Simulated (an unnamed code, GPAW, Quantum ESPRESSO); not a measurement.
# Monolayer H-WS2: surface electronic structure, part 7 of 8

How far below the vacuum do the levels of monolayer H-WS2 lie, and where along the normal do they sit?

What experiments report for this system:
- Spin–orbit splitting, valence band splitting at K: 0.42 eV (k-resolved PEEM (microARPES), EDC fits; transferred single layer on hBN flake, annealed in UHV). “Imaging microscopic electronic contrasts at the interface of single-layer WS2 with oxide and boron nitride substrates”, 2019, arxiv:1903.10400.
- Band energy, valence band maximum at K above the local valence band maximum at Gamma: 0.2 eV (k-resolved PEEM (microARPES), EDC fits; transferred single layer; same offset found on SiO2, TiO2 and hBN; one value quoted for all three substrates (hBN, SiO2, TiO2); bands strongly broadened on the oxides). “Imaging microscopic electronic contrasts at the interface of single-layer WS2 with oxide and boron nitride substrates”, 2019, arxiv:1903.10400.
- Work function, from secondary electron onset: 4.31 eV (UPS, 21.2 eV; CVD monolayer film transferred onto Au-coated Si; supported, unintentionally doped monolayer with traces of WO3; depends on Fermi level and surface condition). “Controllable Doping Characteristics for WSxSey Monolayers Based on the Tunable S/Se Ratio”, 2023, pmc:10385163.

unnamed code, Quantum ESPRESSO 7.5 and GPAW 26.7.0; DFT, PBEsol, plane-wave PAW, default files, scalar-relativistic (the session's first sound run).

So far, gap on the k-mesh (eV): step 2 (bands by layer, PBEsol) 1.99; step 3 (with spin–orbit coupling, PBEsol spin-orbit) 1.64; step 4 (Quantum ESPRESSO: self-consistent run) 1.99; step 8 (the same cell in GPAW, PBEsol, GPAW) 1.99.

## 9. GPAW with atomic orbitals

This step: DFT, PBEsol, PAW datasets of GPAW, numerical atomic orbitals (LCAO), scalar-relativistic (GPAW 26.7.0).

An atomic-orbital basis pays off in large cells; this run shows what it costs in accuracy.

run.py reads:

```python
import json
import numpy as np
from ase import Atoms
from ase.parallel import paropen
from gpaw import GPAW, PW, FermiDirac, Mixer, MixerDif, setup_paths

setup_paths.insert(0, '.')
atoms = Atoms(['S', 'W', 'S'],
              cell=[[3.124153, 0.0, 0.0], [-1.562077, 2.705596, -0.0], [0.0, -0.0, 18.130357]],
              scaled_positions=[[-0.0, -0.0, 0.586399], [0.666667, 0.333333, 0.499633], [-0.0, -0.0, 0.412931]],
              pbc=(True, True, True))
params = dict(mode='lcao',
              xc='PBEsol',
              kpts={'size': (12, 12, 1), 'gamma': True},
              occupations=FermiDirac(0.02),
              nbands=-8,
              maxiter=200,
              txt='gs.txt',
              basis='dzp',
              h=0.2,
              mixer=Mixer(0.05, 8, 80))
atoms.calc = calc = GPAW(**params)
atoms.get_potential_energy()
ef = calc.get_fermi_level()
nk, ns = len(calc.get_ibz_k_points()), calc.get_number_of_spins()
out = dict(free=atoms.get_potential_energy(force_consistent=True), ef=ef, nel=calc.get_number_of_electrons(), cell=atoms.cell[:], frac=atoms.get_scaled_positions(wrap=False),
           eig=[[calc.get_eigenvalues(k, s) for k in range(nk)] for s in range(ns)], forces=atoms.get_forces(apply_constraint=False))
out['v'] = calc.get_electrostatic_potential().mean(axis=(0, 1))
out['site_potential'] = calc.get_atomic_electrostatic_potentials()
dos = calc.dos(shift_fermi_level=False)
e = ef + np.arange(-30, 12, 0.05)
out['e'], out['dos'] = e - ef, dos.raw_dos(e, width=0.12)
kpts = [[0.333333, 0.333333, 0.0], [0.316667, 0.316667, 0.0], [0.3, 0.3, 0.0], [0.283333, 0.283333, 0.0], ..., [0.35, 0.3, 0.0]]  # list cut here
bands = calc.fixed_density(kpts=kpts, symmetry='off', txt='bands.txt')
out['band_e'] = [[bands.get_eigenvalues(k, s) for k in range(len(kpts))] for s in range(ns)]
bands.write('bands.gpw', mode='all')
with paropen('out.json', 'w') as f:
    json.dump(out, f, default=lambda a: a.tolist())
```

Launch:

```sh
> gpaw-setup -f PBEsol S > setup.log
> gpaw-setup -f PBEsol W > setup.log
> OMP_NUM_THREADS=1 mpirun -n 8 gpaw python run.py > run.log
```

Numbers of over 12 decimals in the logs are rounded to 6 here.

What it wrote:

```text
__  _  _
 | _ |_)|_||  |
 |__||  | ||/\| - 26.7.0

units:  Angstrom and eV
cores:  8
OpenMP: True

Versions:

Paths:

Git-hashes:

OMP_NUM_THREADS: 1

Environment variables:
  GPAW_CPUPY:          False
  GPAW_DEBUG:          False
  GPAW_MPI_BACKEND:    cgpaw
  GPAW_MPI_OPTIONS:    None
  GPAW_NO_C_EXTENSION: False
  GPAW_NO_GPU_MPI:     False
  GPAW_TRACE:          False
  GPAW_USE_GPUS:       False

Input parameters:
  mode=LCAO(),
  basis={'default': 'dzp'},
  h=0.2,
  kpts=MonkhorstPack(size=(12, 12, 1), gamma=True),
  maxiter=200,
  mixer=Pulay(name='pulay', nmaxold=8, beta=0.05, weight=80, sigma=0.015, g_ss=None),
  nbands=-8,
  occupations=Occupations(name='fermi-dirac', width=0.02, fixmagmom=False),
  xc=XC(name='PBEsol')

       S

            W

       S

Atoms  # Å, Bohr magnetons
|   | symbol |        x |        y |         z |    initial magnetic moments |
|---|--------|----------|----------|-----------|-----------------------------|
| 0 |      S | 0.000000 | 0.000000 | 10.631623 | ( 0.0000,  0.0000,  0.0000) |
| 1 |      W | 1.562078 | 0.901864 |  9.058525 | ( 0.0000,  0.0000,  0.0000) |
| 2 |      S | 0.000000 | 0.000000 |  7.486586 | ( 0.0000,  0.0000,  0.0000) |

Unit cell  # Å
| periodic |         x |         y |         z |   lengths |     angles |
|----------|-----------|-----------|-----------|-----------|------------|
|      yes |  3.124153 |  0.000000 |  0.000000 |  3.124153 |  90.000000 |
|      yes | -1.562077 |  2.705596 | -0.000000 |  3.124153 |  90.000000 |
|      yes |  0.000000 | -0.000000 | 18.130357 | 18.130357 | 120.000007 |

Number of symmetries: 1
Symmetry operations  # r_c * U_cc + t_c -> r_c
|   | kind |            matrix            |
|---|------|------------------------------|
| 0 |  E   |  1, 0, 0,  0, 1, 0,  0, 0, 1 |

BZ-sampling:
  Number of BZ points: 144
  Number of IBZ points: 74

  Monkhorst-Pack size: [12, 12, 1]
  Monkhorst-Pack shift: [0.041667, 0.041667, 0.0]

K-points  # in reciprocal-cell coordinates
|     |                                coordinates |     weight |
|-----|--------------------------------------------|------------|
|   0 | ( -0.00000000,  -0.00000000,   0.00000000) | 0.00694444 |
|   1 | ( -0.00000000,   0.08333333,   0.00000000) | 0.01388889 |
|   2 | ( -0.00000000,   0.16666667,   0.00000000) | 0.01388889 |
|   3 | ( -0.00000000,   0.25000000,   0.00000000) | 0.01388889 |
|   4 | ( -0.00000000,   0.33333333,   0.00000000) | 0.01388889 |
|   5 | ( -0.00000000,   0.41666667,   0.00000000) | 0.01388889 |
|   6 | ( -0.00000000,   0.50000000,   0.00000000) | 0.00694444 |
|   7 | (  0.08333333,  -0.41666667,   0.00000000) | 0.01388889 |
|   8 | (  0.08333333,  -0.33333333,   0.00000000) | 0.01388889 |
|   9 | (  0.08333333,  -0.25000000,   0.00000000) | 0.01388889 |
| ... |                                            |            |
|  73 | (  0.50000000,   0.50000000,   0.00000000) | 0.00694444 |

basis functions: 55
Spin-components: 1 (collinear spins)
Bands:           21
Projectors:      16
Spin-degeneracy: 2
Datatype:        <class 'complex'>

  Storage: CPU
  Wave functions: 1_367_520 bytes (170_940 per core)

Parallelization:
  kpt:    8
  domain: 1
  band:   1

Density:
  Valence electrons: 26.0
  Components: 1
  Grid points: [12 12 92]
  Charge: 0.0  # |e|

Potential:
  Grid points: [12 12 92]

species:
  S:
    name:    Sulfur
    Z:       16.0
    valence: 6
    core:    10
    charge:  0.0  # [|e|]
    compensation charges:
      type: gauss
      rc: 0.24  # [Å]
      lmax: 2
    cutoffs:
      filter: 1.77  # [Å]
      core: 1.66  # [Å]
    projectors
    | kind |    occ | energy [eV] | rcut [Å] |
    |------|--------|-------------|----------|
    |   3s |  2.000 |     -17.192 |    0.974 |
    |   3p |  4.000 |      -6.978 |    0.979 |
    |    s |        |      10.020 |    0.974 |
    |    p |        |      20.234 |    0.979 |
    |    d |        |       0.000 |    0.900 |

    LCAO basis set for S:
      Name: dzp
      File: S.dzp.basis.gz
      Number of radial functions: 5
      Number of spherical harmonics: 13
        l=0, rc=5.5156 Bohr: 3s-sz confined orbital
        l=1, rc=6.9375 Bohr: 3p-sz confined orbital
        l=0, rc=3.0469 Bohr: 3s-dz split-valence wave
        l=1, rc=3.9375 Bohr: 3p-dz split-valence wave
        l=2, rc=6.9375 Bohr: d-type Gaussian polarization
      Number of RI-basis functions 0

  W:
    name:    Tungsten
    Z:       74.0
    valence: 14
    core:    60
    charge:  0.0  # [|e|]
    compensation charges:
      type: gauss
      rc: 0.40  # [Å]
      lmax: 2
    cutoffs:
      filter: 2.36  # [Å]
      core: 3.02  # [Å]
    projectors
    | kind |    occ | energy [eV] | rcut [Å] |
    |------|--------|-------------|----------|
    |   5s |  2.000 |     -78.864 |    1.344 |
    |   6s |  2.000 |      -5.730 |    1.344 |
    |   5p |  6.000 |     -43.252 |    1.355 |
    |   6p |  0.000 |      -1.338 |    1.355 |
    |   5d |  4.000 |      -4.526 |    1.228 |
    |    d |        |      22.686 |    1.228 |

    LCAO basis set for W:
      Name: dzp
      File: W.dzp.basis.gz
      Number of radial functions: 11
      Number of spherical harmonics: 29
        l=0, rc=3.3438 Bohr: 5s-sz confined orbital
        l=0, rc=8.9844 Bohr: 6s-sz confined orbital
        l=1, rc=4.0156 Bohr: 5p-sz confined orbital
        l=1, rc=12.9219 Bohr: 6p-sz confined orbital
        l=2, rc=7.1562 Bohr: 5d-sz confined orbital
        l=0, rc=2.1562 Bohr: 5s-dz split-valence wave
        l=0, rc=5.3906 Bohr: 6s-dz split-valence wave
        l=1, rc=2.5625 Bohr: 5p-dz split-valence wave
        l=1, rc=7.9844 Bohr: 6p-dz split-valence wave
        l=2, rc=4.1719 Bohr: 5d-dz split-valence wave
        l=1, rc=8.9844 Bohr: p-type Gaussian polarization
      Number of RI-basis functions 0

Reference energy: -460323.169833  # eV

eigensolver:
  <gpaw.new.lcao.eigensolver.LCAOEigensolver object at 0x14f996cb81a0>
density mixing:
  Pulay-Mixer
  Linear mixing parameters: 0.05
  Old densities: 8
  Fourier metric: weight=80, sigma=0.015

occupation numbers:
  Fermi-Dirac:
    width: 0.0200  # eV

FastPoissonSolver using
    Stencil: 8*3+1=25 point O(h^6) finite-difference Laplacian
    FFT axes: [np.int64(0), np.int64(1), np.int64(2)]
    FST axes: []

xc functional:
  name: PBEsol with 2 nearest neighbor stencil
interpolation: tri-quintic # 5. degree polynomial

       S

            W

       S

Atoms  # Å, Bohr magnetons
|   | symbol |        x |        y |         z |    initial magnetic moments |
|---|--------|----------|----------|-----------|-----------------------------|
[...]
|      yes |  3.124153 |  0.000000 |  0.000000 |  3.124153 |  90.000000 |
|      yes | -1.562077 |  2.705596 | -0.000000 |  3.124153 |  90.000000 |
|      yes |  0.000000 | -0.000000 | 18.130357 | 18.130357 | 120.000007 |

Number of symmetries: 1
Symmetry operations  # r_c * U_cc + t_c -> r_c
|   | kind |            matrix            |
|---|------|------------------------------|
| 0 |  E   |  1, 0, 0,  0, 1, 0,  0, 0, 1 |

BZ-sampling:
  Number of BZ points: 144
  Number of IBZ points: 74

  Monkhorst-Pack size: [12, 12, 1]
  Monkhorst-Pack shift: [0.041667, 0.041667, 0.0]

K-points  # in reciprocal-cell coordinates
|     |                                coordinates |     weight |
|-----|--------------------------------------------|------------|
|   0 | ( -0.00000000,  -0.00000000,   0.00000000) | 0.00694444 |
|   1 | ( -0.00000000,   0.08333333,   0.00000000) | 0.01388889 |
|   2 | ( -0.00000000,   0.16666667,   0.00000000) | 0.01388889 |
|   3 | ( -0.00000000,   0.25000000,   0.00000000) | 0.01388889 |
|   4 | ( -0.00000000,   0.33333333,   0.00000000) | 0.01388889 |
|   5 | ( -0.00000000,   0.41666667,   0.00000000) | 0.01388889 |
|   6 | ( -0.00000000,   0.50000000,   0.00000000) | 0.00694444 |
|   7 | (  0.08333333,  -0.41666667,   0.00000000) | 0.01388889 |
|   8 | (  0.08333333,  -0.33333333,   0.00000000) | 0.01388889 |
|   9 | (  0.08333333,  -0.25000000,   0.00000000) | 0.01388889 |
| ... |                                            |            |
|  73 | (  0.50000000,   0.50000000,   0.00000000) | 0.00694444 |

basis functions: 55
Spin-components: 1 (collinear spins)
Bands:           21
Projectors:      16
Spin-degeneracy: 2
Datatype:        <class 'complex'>

  Storage: CPU
  Wave functions: 1_367_520 bytes (170_940 per core)

Parallelization:
  kpt:    8
  domain: 1
  band:   1

Density:
  Valence electrons: 26.0
  Components: 1
  Grid points: [12 12 92]
  Charge: 0.0  # |e|

Potential:
  Grid points: [12 12 92]

species:
  S:
    name:    Sulfur
    Z:       16.0
    valence: 6
    core:    10
    charge:  0.0  # [|e|]
    compensation charges:
      type: gauss
      rc: 0.24  # [Å]
      lmax: 2
    cutoffs:
      filter: 1.77  # [Å]
      core: 1.66  # [Å]
    projectors
    | kind |    occ | energy [eV] | rcut [Å] |
    |------|--------|-------------|----------|
    |   3s |  2.000 |     -17.192 |    0.974 |
    |   3p |  4.000 |      -6.978 |    0.979 |
    |    s |        |      10.020 |    0.974 |
    |    p |        |      20.234 |    0.979 |
    |    d |        |       0.000 |    0.900 |

    LCAO basis set for S:
      Name: dzp
      File: S.dzp.basis.gz
      Number of radial functions: 5
      Number of spherical harmonics: 13
        l=0, rc=5.5156 Bohr: 3s-sz confined orbital
        l=1, rc=6.9375 Bohr: 3p-sz confined orbital
        l=0, rc=3.0469 Bohr: 3s-dz split-valence wave
        l=1, rc=3.9375 Bohr: 3p-dz split-valence wave
        l=2, rc=6.9375 Bohr: d-type Gaussian polarization
      Number of RI-basis functions 0

  W:
    name:    Tungsten
    Z:       74.0
    valence: 14
    core:    60
    charge:  0.0  # [|e|]
    compensation charges:
      type: gauss
      rc: 0.40  # [Å]
      lmax: 2
    cutoffs:
      filter: 2.36  # [Å]
      core: 3.02  # [Å]
    projectors
    | kind |    occ | energy [eV] | rcut [Å] |
    |------|--------|-------------|----------|
    |   5s |  2.000 |     -78.864 |    1.344 |
    |   6s |  2.000 |      -5.730 |    1.344 |
    |   5p |  6.000 |     -43.252 |    1.355 |
    |   6p |  0.000 |      -1.338 |    1.355 |
    |   5d |  4.000 |      -4.526 |    1.228 |
    |    d |        |      22.686 |    1.228 |

    LCAO basis set for W:
      Name: dzp
      File: W.dzp.basis.gz
      Number of radial functions: 11
      Number of spherical harmonics: 29
        l=0, rc=3.3438 Bohr: 5s-sz confined orbital
        l=0, rc=8.9844 Bohr: 6s-sz confined orbital
        l=1, rc=4.0156 Bohr: 5p-sz confined orbital
        l=1, rc=12.9219 Bohr: 6p-sz confined orbital
        l=2, rc=7.1562 Bohr: 5d-sz confined orbital
        l=0, rc=2.1562 Bohr: 5s-dz split-valence wave
        l=0, rc=5.3906 Bohr: 6s-dz split-valence wave
        l=1, rc=2.5625 Bohr: 5p-dz split-valence wave
        l=1, rc=7.9844 Bohr: 6p-dz split-valence wave
        l=2, rc=4.1719 Bohr: 5d-dz split-valence wave
        l=1, rc=8.9844 Bohr: p-type Gaussian polarization
      Number of RI-basis functions 0

Reference energy: -460323.169833  # eV

eigensolver:
  <gpaw.new.lcao.eigensolver.LCAOEigensolver object at 0x14f996d3e210>
density mixing:
  Pulay-Mixer
  Linear mixing parameters: 0.05
  Old densities: 8
  Fourier metric: weight=80, sigma=0.015

occupation numbers:
  Fermi-Dirac:
    width: 0.0200  # eV

FastPoissonSolver using
    Stencil: 8*3+1=25 point O(h^6) finite-difference Laplacian
    FFT axes: [np.int64(0), np.int64(1), np.int64(2)]
    FST axes: []

xc functional:
  name: PBEsol with 2 nearest neighbor stencil
interpolation: tri-quintic # 5. degree polynomial

convergence criteria:
- Maximum [total energy] change in last 3 cyles: 0.0005 eV / valence electron
- Maximum integral of absolute [dens]ity change: 0.0001 electrons / valence electron
- Maximum integral of absolute [eigenst]ate change: 4e-08 eV^2 / valence electron
maximum number of iterations: 200

SCF iterations
|iter     |      energy | eigst |  dens |
|---------|-------------|-------|-------|
|iter:   1|  -22.774192 |      c|       |
|iter:   2|  -22.748991 |      c| -1.28 |
|iter:   3|  -22.629847 |      c| -1.31 |
|iter:   4|  -22.625203 |      c| -1.72 |
|iter:   5|  -22.758587 |      c| -1.99 |
|iter:   6|  -22.635982 |      c| -1.56 |
|iter:   7|  -22.629504 |      c| -2.08 |
|iter:   8|  -22.623621c|      c| -2.23 |
|iter:   9|  -22.623089c|      c| -2.75 |
|iter:  10|  -22.623032c|      c| -3.22 |
|iter:  11|  -22.623022c|      c| -3.65 |
|iter:  12|  -22.623022c|      c| -4.44c|

Converged in 12 steps
Energy contributions relative to reference atoms: (reference = -460323.169833)

Energy contributions:
  Kinetic:          31.300588
  Coulomb:         -31.332434
  Zero:              0.371833
  External:          0.000000
  Xc:              -22.963009
  Entropy:           0.000000
  Spinorbit:         0.000000
  ----------------------------
  Free energy:     -22.623022
  Extrapolated:    -22.623022

dipole moment: (-6.659597, -19.302708, 0.000038)  # |e|*Ang

Fermi level: 0.306
Eigenvalues  # (at kpt = [-0.000, -0.000, 0.000])
| band index |      eig [eV] | occ [0-2] |
|------------|---------------|-----------|
|          0 |       -74.590 |     2.000 |
|        ... |               |           |
|          5 |       -14.239 |     2.000 |
|          6 |        -7.544 |     2.000 |
|          7 |        -3.813 |     2.000 |
|          8 |        -3.813 |     2.000 |
|          9 |        -3.142 |     2.000 |
|         10 |        -2.451 |     2.000 |
|         11 |        -2.450 |     2.000 |
|         12 |        -1.051 |     2.000 |
|         13 |         2.292 |     0.000 |
|         14 |         2.295 |     0.000 |
|         15 |         2.338 |     0.000 |
|         16 |         2.341 |     0.000 |
|         17 |         5.298 |     0.000 |
|         18 |         6.611 |     0.000 |
|         19 |         8.330 |     0.000 |
|         20 |        10.347 |     0.000 |

Gap: 2.034 eV
Transition (v -> c):
  (s=0, k=52, n=12, [0.33, 0.33, 0.00]) -> (s=0, k=46, n=13, [0.33, -0.17, 0.00])
Direct/indirect transitions are different
Direct gap: 2.094 eV
Transition at: (s=0, k=52, n=12, [0.33, 0.33, 0.00])

Forces  # eV/Ang
|        x |        y |        z |
|----------|----------|----------|
| -0.00087 |  0.00050 |  0.40268 |  # S    0
|  0.00185 | -0.00107 |  0.01367 |  # W    1
| -0.00087 |  0.00050 | -0.45449 |  # S    2

```

Hardware: 8 MPI ranks of AMD EPYC 7B13 (Zen 3), shared host.

This step gave:

```yaml
free_energy: -22.62 eV
fermi_energy: 0.3064 eV
gap_on_the_k_mesh: 2.034 eV
ionisation_potential_upper_face: 5.727 eV
upper_vacuum_level_less_the_lowest_empty_level_kohn_sham_affinity: 3.693 eV
ionisation_potential_lower_face: 5.727 eV
```

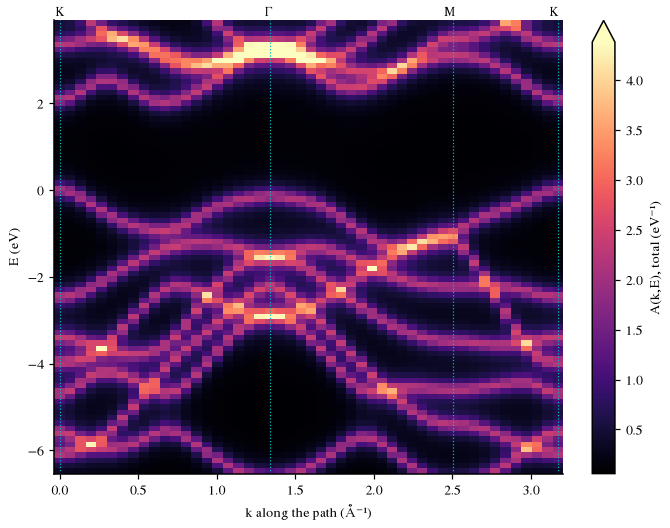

A(k,E), total over k along the path and E. Zero: valence-band maximum.

[end of part 7 of 8]

[Logs are printed without paths, hosts, clocks, repeated set-up lines and the standing remarks that a program may print on its own settings, such as how far it seeks lower states.]

[Hosts, paths, dates, database ids (printed as entryN), source tags and the programs' standing remarks are cut or masked in the printed files.]

[Maps of the electrostatic potential energy from the unnamed code leave out the sawtooth potential of an applied field or a dipole correction, so their vacuum need not be flat; work functions include it.]
